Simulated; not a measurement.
## Charge state +1 of V_Al in SrAl2S4 (Cccm)

Wanted: the geometry of V_Al at charge +1 in SrAl2S4 (Cccm), and the states that it brings. We take a cell of 56 host atoms with 1 Al taken out.

Program: an electronic-structure code. Level of theory: plane-wave PAW DFT, PBEsol; relaxation and single points of a defect supercell at fixed charge in a uniform background. Results are calculated unless marked as measured.

### Step 1. The starting structure

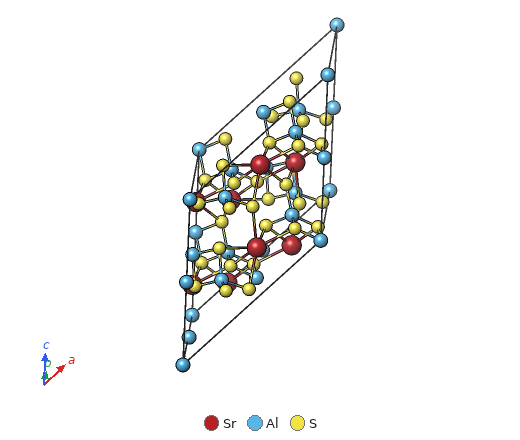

The cell as given, slightly off an axis (strontium red, aluminium blue, sulfur yellow). Bonds to atoms that aren't drawn are left out. Some periodic images of atoms are drawn too.

The cell holds 55 atoms: 8 Sr, 15 Al and 32 S. Its edges and angles: a = 14.695 Å, b = 11.978 Å, c = 11.937 Å, α = 75.8°, β = 52.2°, γ = 52.0°. It derives from SrAl2S4 (space group Cccm). Nearest the centre at fractional (0.619, 0.381, 0.620): S30 at 2.25 Å, S47 at 2.27 Å, S53 at 2.27 Å, S27 at 2.29 Å, Al13 at 2.95 Å, Al14 at 2.98 Å, S25 at 3.71 Å, Sr4 at 3.76 Å. The cell carries charge +1.

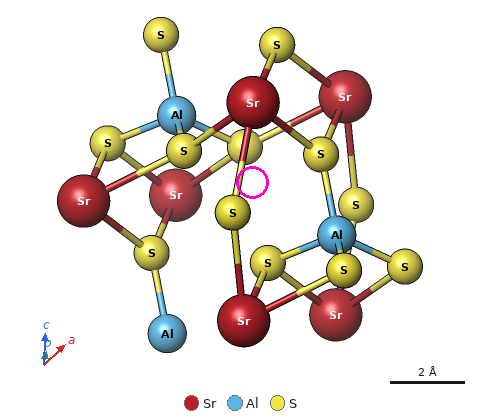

The atoms within 5 Å of the centre. A ring marks the centre wherever it is empty.

The host's dielectric constants go in as inputs: (5.15, 4.65, 4.64) for the electrons alone, (9.32, 8.46, 7.92) with the ions, computed on the host (DFPT, PBEsol).

The cell's shortest repeat is 11.8 Å.

### Step 2. Geometry, PBEsol

Each atom starts 0.05 Å or so off its site in a random direction: a symmetric start keeps its symmetry, and would miss off-centre moves and Jahn–Teller distortions. Forces are taken at one point at (¼, ¼, ¼). The cell holds 1 electron fewer than the neutral one, with a uniform background that keeps it neutral on the whole.

File qp1.relax/input.yaml:

```yaml
crystal:
  lattice:
    - [0.0, 10.36681709, 10.41477452]
    - [5.91708563, 0.0, 10.41477452]
    - [5.91708563, 10.36681709, 0.0]
  atoms:
    - { symbol: Sr, position: [0.375, 0.875, 0.125] }
    - { symbol: Sr, position: [0.375, 0.875, 0.625] }
    - { symbol: Sr, position: [0.875, 0.375, 0.125] }
    - { symbol: Sr, position: [0.875, 0.375, 0.625] }
    - { symbol: Sr, position: [0.125, 0.625, 0.375] }
    - { symbol: Sr, position: [0.125, 0.625, 0.875] }
    - { symbol: Sr, position: [0.625, 0.125, 0.375] }
    - { symbol: Sr, position: [0.625, 0.125, 0.875] }
    - { symbol: Al, position: [0.11860939, 0.88139061, 0.11981368] }
    - { symbol: Al, position: [0.11860939, 0.88139061, 0.61981368] }
    - { symbol: Al, position: [0.61860939, 0.38139061, 0.11981368] }
    - { symbol: Al, position: [0.38139061, 0.61860939, 0.38018632] }
    - { symbol: Al, position: [0.38139061, 0.61860939, 0.88018632] }
    - { symbol: Al, position: [0.88139061, 0.11860939, 0.38018632] }
    - { symbol: Al, position: [0.88139061, 0.11860939, 0.88018632] }
    - { symbol: Al, position: [0.36981368, 0.13018632, 0.36860939] }
    - { symbol: Al, position: [0.36981368, 0.13018632, 0.86860939] }
    - { symbol: Al, position: [0.86981368, 0.63018632, 0.36860939] }
    - { symbol: Al, position: [0.86981368, 0.63018632, 0.86860939] }
    - { symbol: Al, position: [0.13018632, 0.36981368, 0.13139061] }
    - { symbol: Al, position: [0.13018632, 0.36981368, 0.63139061] }
    - { symbol: Al, position: [0.63018632, 0.86981368, 0.13139061] }
    - { symbol: Al, position: [0.63018632, 0.86981368, 0.63139061] }
    - { symbol: S, position: [0.32363615, 0.67636385, 0.09106717] }
    - { symbol: S, position: [0.32363615, 0.67636385, 0.59106717] }
    - { symbol: S, position: [0.82363615, 0.17636385, 0.09106717] }
    - { symbol: S, position: [0.82363615, 0.17636385, 0.59106717] }
    - { symbol: S, position: [0.17636385, 0.82363615, 0.40893283] }
    - { symbol: S, position: [0.17636385, 0.82363615, 0.90893283] }
    - { symbol: S, position: [0.67636385, 0.32363615, 0.40893283] }
    - { symbol: S, position: [0.67636385, 0.32363615, 0.90893283] }
    - { symbol: S, position: [0.34106717, 0.15893283, 0.07363615] }
    - { symbol: S, position: [0.34106717, 0.15893283, 0.57363615] }
    - { symbol: S, position: [0.84106717, 0.65893283, 0.07363615] }
    - { symbol: S, position: [0.84106717, 0.65893283, 0.57363615] }
    - { symbol: S, position: [0.15893283, 0.34106717, 0.42636385] }
    - { symbol: S, position: [0.15893283, 0.34106717, 0.92636385] }
    - { symbol: S, position: [0.65893283, 0.84106717, 0.42636385] }
    - { symbol: S, position: [0.65893283, 0.84106717, 0.92636385] }
    - { symbol: S, position: [0.41743096, 0.91743096, 0.33256904] }
    - { symbol: S, position: [0.41743096, 0.91743096, 0.83256904] }
    - { symbol: S, position: [0.91743096, 0.41743096, 0.33256904] }
    - { symbol: S, position: [0.91743096, 0.41743096, 0.83256904] }
    - { symbol: S, position: [0.08256904, 0.08256904, 0.16743096] }
    - { symbol: S, position: [0.08256904, 0.08256904, 0.66743096] }
    - { symbol: S, position: [0.58256904, 0.58256904, 0.16743096] }
    - { symbol: S, position: [0.58256904, 0.58256904, 0.66743096] }
    - { symbol: S, position: [0.08256904, 0.58256904, 0.16743096] }
    - { symbol: S, position: [0.08256904, 0.58256904, 0.66743096] }
    - { symbol: S, position: [0.58256904, 0.08256904, 0.16743096] }
    - { symbol: S, position: [0.58256904, 0.08256904, 0.66743096] }
    - { symbol: S, position: [0.41743096, 0.41743096, 0.33256904] }
    - { symbol: S, position: [0.41743096, 0.41743096, 0.83256904] }
    - { symbol: S, position: [0.91743096, 0.91743096, 0.33256904] }
    - { symbol: S, position: [0.91743096, 0.91743096, 0.83256904] }
  host:
    repeats: [1, 1, 1]
    atoms:
      - { symbol: Sr, position: [0.375, 0.875, 0.125] }
      - { symbol: Sr, position: [0.375, 0.875, 0.625] }
      # ... 54 more atoms of the perfect host
total_charge: 1
basis:
  ecutwfc: 420
  xc_grid: 2
hamiltonian:
  xc: pbesol
kpoints:
  mp_grid: { grid: [1, 1, 1], shift: [0.25, 0.25, 0.25] }
scf:
  occupations: { method: fixed }
  max_iter: 100
output:
  forces: true
  charged_corrections:
    epsilon: [5.15, 4.65, 4.64]
    static_epsilon: [9.32, 8.46, 7.92]
    defect_position: [0.619155, 0.380845, 0.62021]
relax:
  f_tol: 0.02
  max_steps: 80
  random_displacement: { amplitude: 0.05, seed: 4408 }
checkpoint:
  write: "../qp1.relax.run"
  compress: false
  write_wavefunctions: true
  write_every: 100000
```

Started as:

```sh
> dft run input.yaml --threads 8 --pin off --max-ram 22609MiB --backend cpu --events-out ev --progress --plain --runs-dir out
```

Numbers of over 12 decimals in the logs are rounded to 6 here.

What it wrote:

```text
[... repeated set-up lines and file paths are left out, and long positions are rounded to six places ...]
Engine: dft, aarch64-unknown-linux-gnu
Pseudopotentials: kind: paw
Pseudopotential: Sr, paw, valence charge 10, recommended cutoff 420 eV (normal), Sr.paw
Pseudopotential: Al, paw, valence charge 3, recommended cutoff 420 eV (normal), Al.paw
Pseudopotential: S, paw, valence charge 6, recommended cutoff 420 eV (normal), S.paw
Functional definition: PBEsol
  exchange = pbesol_x
  correlation = pbesol_c
Crystal: 55 atoms, lattice volume = 1277.713 Å³
Basis set: ecut = 420 eV, 24919 PW (Γ), exchange–correlation on 200×162×160 points (8 copies of the dense FFT grid, shifted against one another)
Bands: 213, of which v1, the nominal top of the filled ones, is band 158 counted from 1 (157 counted from 0)
Symmetry: 1 space group operations
k-points: 1
Non-local potential: Sr, projectors of the file, l = 0: 3, l = 1: 2, l = 2: 2
Non-local potential: Al, projectors of the file, l = 0: 2, l = 1: 2, l = 2: 1
Non-local potential: S, projectors of the file, l = 0: 2, l = 1: 2, l = 2: 2
PAW form: soft (Blöchl's): semilocal exchange-correlation on the pseudo side does not see the compensation charge
PAW frozen core: Sr, regenerated for the run's functional, and the local potential with it (the file was generated under x = pbe(κ = 0.804, μ = 0.219515), c = pbe(β = 0.066725))
PAW frozen core: Al, regenerated for the run's functional, and the local potential with it (the file was generated under x = pbe(κ = 0.804, μ = 0.219515), c = pbe(β = 0.066725))
PAW frozen core: S, regenerated for the run's functional, and the local potential with it (the file was generated under x = pbe(κ = 0.804, μ = 0.219515), c = pbe(β = 0.066725))
PAW one-centre angular grid: Sr, 110 points (default); XC on 64 Gauss nodes
PAW one-centre angular grid: Al, 110 points (default); XC on 64 Gauss nodes
PAW one-centre angular grid: S, 110 points (default); XC on 64 Gauss nodes
Initial density: superposition of atomic densities (neutral atoms scaled as one to the charged cell's electrons: chi_scale 0, normalization atom), corrected by the library's trained network
Initial wavefunctions: pseudopotential atomic-orbital guess
Functional: x = pbesol(κ = 0.804, μ = 0.123457), c = pbesol(β = 0.046)
SCF iter   1: F=—  HF=-64203.372334 eV  |F-HF|=—  |Δ(HF+E_count)|=         —  Δρ=1.07e-2  dr2=6.40e0  ethr=1.77e-3  ⟨swp⟩=5.0  Hψ=766  notcnv=0  defer=53
preconditioner: auto → Resta (q_TF=auto, 2.162 Å⁻¹)  ε∞=3.5  [insulator: Δε(μ)=0.278 eV  Ē_g=11.426 eV  n_scr=192 (ndim 8)  ℏωp=18.0 eV  f_vac=0.036  ε∞_Penn≈3.5]
SCF iter   2: F=—  HF=-64202.042399 eV  |F-HF|=—  |Δ(HF+E_count)|=    1.33e0  Δρ=7.16e-3  dr2=1.80e0  ethr=1.77e-3  ⟨swp⟩=3.0  Hψ=322  notcnv=0  defer=53
SCF iter   3: F=—  HF=-64202.291525 eV  |F-HF|=—  |Δ(HF+E_count)|=   2.49e-1  Δρ=1.05e-2  dr2=4.42e0  ethr=5.69e-4  ⟨swp⟩=3.0  Hψ=321  notcnv=0  defer=53  recentre
SCF iter   4: F=—  HF=-64201.882980 eV  |F-HF|=—  |Δ(HF+E_count)|=   4.09e-1  Δρ=3.38e-3  dr2=3.01e-1  ethr=5.69e-4  ⟨swp⟩=3.0  Hψ=261  notcnv=0  defer=53
SCF iter   5: F=—  HF=-64202.036230 eV  |F-HF|=—  |Δ(HF+E_count)|=   1.53e-1  Δρ=9.11e-3  dr2=3.12e0  ethr=9.53e-5  ⟨swp⟩=3.0  Hψ=270  notcnv=0  defer=53  recentre
SCF iter   6: F=—  HF=-64201.885722 eV  |F-HF|=—  |Δ(HF+E_count)|=   1.51e-1  Δρ=4.65e-3  dr2=8.22e-1  ethr=9.53e-5  ⟨swp⟩=3.0  Hψ=323  notcnv=0  defer=53
SCF iter   7: F=—  HF=-64201.844050 eV  |F-HF|=—  |Δ(HF+E_count)|=   4.17e-2  Δρ=1.74e-3  dr2=1.06e-1  ethr=9.53e-5  ⟨swp⟩=2.0  Hψ=167  notcnv=0  defer=53
SCF iter   8: F=—  HF=-64201.839397 eV  |F-HF|=—  |Δ(HF+E_count)|=   4.65e-3  Δρ=7.91e-4  dr2=2.09e-2  ethr=3.36e-5  ⟨swp⟩=2.0  Hψ=167  notcnv=0  defer=53
SCF iter   9: F=—  HF=-64201.838890 eV  |F-HF|=—  |Δ(HF+E_count)|=   5.07e-4  Δρ=3.31e-4  dr2=4.20e-3  ethr=6.61e-6  ⟨swp⟩=2.0  Hψ=169  notcnv=0  defer=53
SCF iter  10: F=—  HF=-64201.839779 eV  |F-HF|=—  |Δ(HF+E_count)|=   8.89e-4  Δρ=1.06e-4  dr2=2.81e-4  ethr=1.33e-6  ⟨swp⟩=1.0  Hψ=213  notcnv=0  defer=53
SCF iter  11: F=—  HF=-64201.839832 eV  |F-HF|=—  |Δ(HF+E_count)|=   5.30e-5  Δρ=6.74e-5  dr2=1.17e-4  ethr=8.91e-8  ⟨swp⟩=3.0  Hψ=265  notcnv=0  defer=53
SCF iter  12: F=—  HF=-64201.839851 eV  |F-HF|=—  |Δ(HF+E_count)|=   1.87e-5  Δρ=5.95e-5  dr2=1.17e-4  ethr=3.70e-8  ⟨swp⟩=2.0  Hψ=167  notcnv=0  defer=53
SCF iter  13: F=—  HF=-64201.839851 eV  |F-HF|=—  |Δ(HF+E_count)|=   7.35e-7  Δρ=2.58e-5  dr2=2.55e-5  ethr=3.70e-8  ⟨swp⟩=1.0  Hψ=166  notcnv=0  defer=53
SCF iter  14: F=-64201.839852 eV  HF=-64201.839852 eV  |F-HF|=1.15e-8  |Δ(HF+E_count)|=   5.74e-7  Δρ=5.93e-6  dr2=1.01e-6  ethr=3.16e-9  ⟨swp⟩=4.0  Hψ=526  notcnv=0
SCF 1 converged in 14 iterations: F = -64201.839852 eV  dr2 = 1.01e-6
  greatest PAW one-centre occupation: 0.986 electrons in one spin orbital (limit 2), on the Sr atom at site 2 (counted from 0), in its partial waves of l = 0
relax step   1: F+E_penalty+E_count = -64201.83985189 eV  Δ(F+E_penalty+E_count) = +0.000e0 eV  max|allowed force component| = 1.187e0 eV/Å  Δτ_max = 0.0000 Å  (14 SCF iters, dr2 threshold 1.00e-5 eV, accepted)
[... the SCF cycles and remarks between the steps are left out from here to the last step ...]
relax step   2: F+E_penalty+E_count = -64202.65022161 eV  Δ(F+E_penalty+E_count) = -8.104e-1 eV  max|allowed force component| = 7.107e-1 eV/Å  Δτ_max = 0.1907 Å  (8 SCF iters, dr2 threshold 8.81e-5 eV, accepted)
relax step   3: F+E_penalty+E_count = -64203.31934201 eV  Δ(F+E_penalty+E_count) = -6.691e-1 eV  max|allowed force component| = 1.035e0 eV/Å  Δτ_max = 0.1969 Å  (8 SCF iters, dr2 threshold 3.16e-5 eV, accepted)
relax step   4: F+E_penalty+E_count = -64204.16600728 eV  Δ(F+E_penalty+E_count) = -8.467e-1 eV  max|allowed force component| = 1.247e0 eV/Å  Δτ_max = 0.1979 Å  (5 SCF iters, dr2 threshold 1.00e-4 eV, accepted)
relax step   5: F+E_penalty+E_count = -64204.57300712 eV  Δ(F+E_penalty+E_count) = -4.070e-1 eV  max|allowed force component| = 1.001e0 eV/Å  Δτ_max = 0.1925 Å  (5 SCF iters, dr2 threshold 1.00e-4 eV, accepted)
relax step   6: F+E_penalty+E_count = -64204.68083169 eV  Δ(F+E_penalty+E_count) = -1.078e-1 eV  max|allowed force component| = 2.828e-1 eV/Å  Δτ_max = 0.2000 Å  (5 SCF iters, dr2 threshold 1.00e-4 eV, accepted)
relax step   7: F+E_penalty+E_count = -64204.74144650 eV  Δ(F+E_penalty+E_count) = -6.061e-2 eV  max|allowed force component| = 9.237e-2 eV/Å  Δτ_max = 0.1669 Å  (6 SCF iters, dr2 threshold 6.38e-6 eV, accepted)
relax step   8: F+E_penalty+E_count = -64204.74619433 eV  Δ(F+E_penalty+E_count) = -4.748e-3 eV  max|allowed force component| = 4.446e-2 eV/Å  Δτ_max = 0.0547 Å  (6 SCF iters, dr2 threshold 6.80e-7 eV, accepted)
SCF iter   1: F=—  HF=-64204.748338 eV  |F-HF|=—  |Δ(HF+E_count)|=         —  Δρ=6.63e-4  dr2=4.43e-3  ethr=1.23e-5  ⟨swp⟩=6.0  Hψ=403  notcnv=0  defer=53
SCF iter   2: F=—  HF=-64204.747420 eV  |F-HF|=—  |Δ(HF+E_count)|=   9.18e-4  Δρ=3.32e-4  dr2=9.85e-4  ethr=1.40e-6  ⟨swp⟩=2.0  Hψ=318  notcnv=0  defer=53
SCF iter   3: F=—  HF=-64204.747195 eV  |F-HF|=—  |Δ(HF+E_count)|=   2.25e-4  Δρ=5.34e-5  dr2=3.61e-5  ethr=3.12e-7  ⟨swp⟩=2.0  Hψ=316  notcnv=0  defer=53
SCF iter   4: F=—  HF=-64204.748255 eV  |F-HF|=—  |Δ(HF+E_count)|=   1.06e-3  Δρ=1.43e-5  dr2=5.17e-6  ethr=1.14e-8  ⟨swp⟩=2.0  Hψ=292  notcnv=0  defer=50
SCF iter   5: F=—  HF=-64204.748256 eV  |F-HF|=—  |Δ(HF+E_count)|=   4.56e-7  Δρ=5.08e-6  dr2=5.10e-7  ethr=1.64e-9  ⟨swp⟩=2.0  Hψ=292  notcnv=0  defer=50
SCF iter   6: F=-64204.748256 eV  HF=-64204.748256 eV  |F-HF|=6.39e-8  |Δ(HF+E_count)|=   2.57e-7  Δρ=1.69e-6  dr2=6.43e-8  ethr=3.16e-11  ⟨swp⟩=5.0  Hψ=694  notcnv=0
SCF 9 converged in 6 iterations: F = -64204.748256 eV  dr2 = 6.43e-8
relax step   9: F+E_penalty+E_count = -64204.74825601 eV  Δ(F+E_penalty+E_count) = -2.062e-3 eV  max|allowed force component| = 1.701e-2 eV/Å  Δτ_max = 0.0228 Å  (6 SCF iters, accepted)
NSCF: frozen V_eff on 1 k-points
the band table was solved once a step of the walk had ended and its energy, with any forces and stress, was formed, with the checks that follow a solve (1173 applications of the Hamiltonian). They found nothing against the state; [...]
SCF converged after 6 iterations
Free energy (F): -64204.748256 eV
Harris-Foulkes:  -64204.748256 eV  (|F-HF|=6.39e-8)
Internal energy: -64204.748256 eV  (E = F + TS)
E sigma→0 (E₀):  -64204.748256 eV
Fermi energy:    4.719417 eV
--- Per-component energies (eV) ---
  E_band       = -1041.030008
  E_kinetic    = 5743.742564
  E_local      = -10469.240810  (includes V_loc(G=0)·N_el)
  E_nonlocal   = 2691.857279
  E_hartree    = 3039.326460
  E_xc         = -5049.743561
  E_vxc        = -4537.616853  (∫ρ·V_xc dr)
  E_paw        = -46672.286992  (= ΣΔE_a)
  E_vpaw       = -548.425197  (= ΣTr[D̂ρ^β])
  E_aug_tail   = 0.000002  (compensation charges beyond the density's cutoff)
  E_ewald      = -13491.747440
  E_core_change = 3.344242  (= ΣΔE_core)
  E_smearing   = -0.000000  (= −TS)
  E_closure    = 0.000000  (closes the sum)
  E_deformation_potential = 12.093208  (in the stress; not in F)
  Σ components = -64204.748256   (vs F -64204.748256, Δ=0.00e0)
--- Forces (eV/Å), atoms counted from 1 ---
  atom   1  Sr    -0.00260834     0.00335621     0.00067641
  atom   2  Sr     0.00120688    -0.00168077    -0.00439390
  [... 1 atom left out ...]
  atom   4  Sr    -0.00087888     0.00515455    -0.00195305
  [... 3 atoms left out ...]
  atom   8  Sr    -0.00337706     0.00591690     0.00606344
  [... 4 atoms left out ...]
  atom  13  Al    -0.00992665    -0.00151235    -0.00292977
  atom  14  Al    -0.00562823     0.01700756    -0.00034429
  [... 10 atoms left out ...]
  atom  25  S      0.00672993    -0.00701789     0.00045993
  [... 1 atom left out ...]
  atom  27  S      0.00346259     0.00578947    -0.00193137
  [... 2 atoms left out ...]
  atom  30  S      0.00333244    -0.00727674     0.00397741
  [... 11 atoms left out ...]
  atom  42  S      0.00544158    -0.00023390    -0.00075452
  [... 4 atoms left out ...]
  atom  47  S     -0.00001063     0.00450208    -0.00605507
  [... 5 atoms left out ...]
  atom  53  S      0.00523948     0.00295383     0.00748768
  [... 2 atoms left out ...]
  max |Σ_I F_I| component: 5.57e-5 eV/Å
--- Charged-cell corrections in eV (Makov–Payne, q = +1.000 e, ε = [9.320, 8.460, 7.920]) ---
  F (periodic)     = -64204.748256  (uncorrected; the corrections below are reported, never added to it)
  E_corr1          = +0.223219  (monopole, q²α_M/2ε̄L, of the cell on which ε is isotropic)
  F Makov-Payne    = -64204.525037  (F + E_corr1; no measured alignment; for a localised charge, not one spread in a band: unchecked)
  no potential alignment in this run, which stands beside a crystal: run the host's input off dft write-host-input, and read the two finished runs by dft place-levels (neither reads a slab, a wire or a sheet, whose cell leaves a vacuum)
--- Band table (eV) ---
  k-point 0: bands = ["-29.3051", "-29.3039", "-29.3026", "-29.2996", [... 205 left out ...] "10.4596", "10.4820", "10.5298", "10.6086"]
--- Relaxed structure (9 steps of the walk, 9 accepted, 0 SCFs on fresh bases) ---
  F+E_penalty+E_count = -64204.74825601 eV   max|allowed force component| = 1.701e-2 eV/Å
  atoms:
    - { symbol: Sr, position: [0.382549, 0.873489, 0.120807] }
    - { symbol: Sr, position: [0.372004, 0.876888, 0.621418] }
    [... 1 atom left out ...]
    - { symbol: Sr, position: [0.868219, 0.378769, 0.625448] }
    [... 3 atoms left out ...]
    - { symbol: Sr, position: [0.621459, 0.131997, 0.872380] }
    [... 4 atoms left out ...]
    - { symbol: Al, position: [0.358563, 0.643371, 0.897703] }
    - { symbol: Al, position: [0.926601, 0.073924, 0.366876] }
    [... 10 atoms left out ...]
    - { symbol: S, position: [0.316339, 0.684109, 0.590297] }
    [... 1 atom left out ...]
    - { symbol: S, position: [0.789945, 0.209987, 0.576325] }
    [... 2 atoms left out ...]
    - { symbol: S, position: [0.708818, 0.290918, 0.449993] }
    [... 11 atoms left out ...]
    - { symbol: S, position: [0.916469, 0.420254, 0.332497] }
    [... 4 atoms left out ...]
    - { symbol: S, position: [0.558670, 0.547003, 0.672166] }
    [... 5 atoms left out ...]
    - { symbol: S, position: [0.452842, 0.443144, 0.778585] }
    [... 2 atoms left out ...]
```

Wall time 96 s (8 threads of Arm Neoverse V2, shared host); peak memory 1.9 GiB; 7.1 min of CPU time.

The steps of the relaxation:

```csv
step,energy less that of the first step (eV),largest force component (eV/Å)
1,0.0000,1.1870
2,-0.8104,0.7107
3,-1.4795,1.0352
4,-2.3262,1.2471
5,-2.7332,1.0013
6,-2.8410,0.2828
7,-2.9016,0.0924
8,-2.9063,0.0445
9,-2.9084,0.0170
```

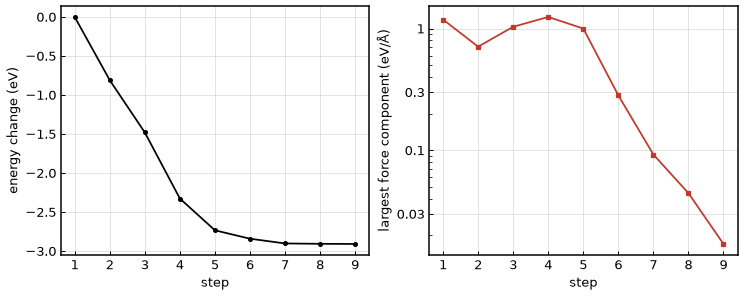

Energy and largest force along the relaxation.

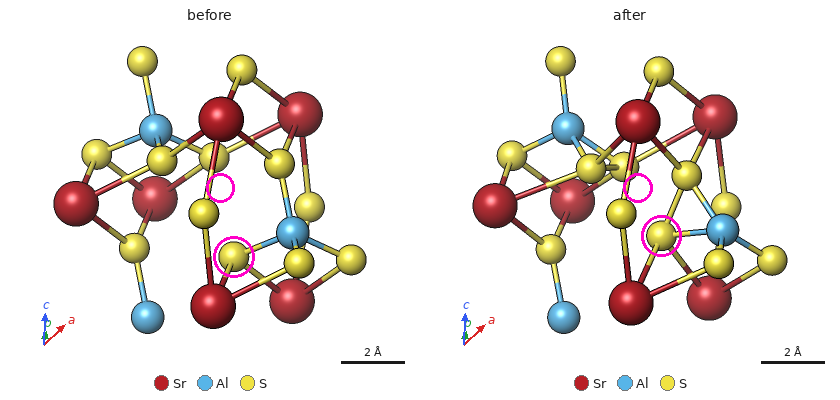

Before and after: the atoms that start within 5 Å of the centre. S30, which moves most, is ringed if it is among them. A ring with no atom in it marks the empty centre.

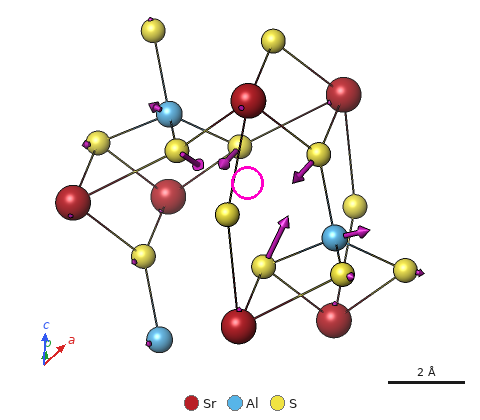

Displacements in the relaxation from the typed sites near the centre, exaggerated, the mean shift taken out; the longest in the cell stands for 0.77 Å. A ring marks the centre wherever it is empty.

The atoms that moved most (Å, from the sites as typed, ahead of the random displacement, the mean shift of all atoms taken out):

```csv
atom,dx,dy,dz,length
S30,0.050,0.770,-0.007,0.771
S53,-0.167,-0.185,0.632,0.679
S47,-0.182,-0.191,-0.624,0.677
S27,0.112,-0.494,-0.005,0.507
Al14,-0.343,0.338,0.001,0.482
Al13,0.251,-0.047,0.016,0.256
S54,-0.123,0.054,-0.061,0.148
S44,-0.124,0.050,0.063,0.148
```

The largest force component ends at 0.0170 eV/Å, within the tolerance of 0.02 eV/Å. The energy fell by 2.91 eV, counted from the randomly displaced start.

Neighbours of the ideal centre at the end:

```csv
atom,distance (Å)
S47,1.697
S53,1.697
S30,1.747
S27,1.837
Al13,3.200
Al14,3.365
Sr8,3.688
Sr4,3.690
```

Among the atoms that came to bonding distance: S53–S47 2.18 Å (from 3.44); S27–S30 2.17 Å (from 3.42).

(Continued in part 2 of 2.)

[Logs are printed without paths, hosts, clocks, repeated set-up lines and the standing remarks that a program may print on its own settings, such as how far it seeks lower states.]

[Hosts, paths, dates, database ids (printed as entryN), source tags and the programs' standing remarks are cut or masked in the printed files.]

[A defect's name tells the site on which it was built; relaxed atoms can leave that site.]

[For some hosts the program warned that the k-mesh of the response run may be too coarse for force constants and the static dielectric constant; such warnings are not shown here.]
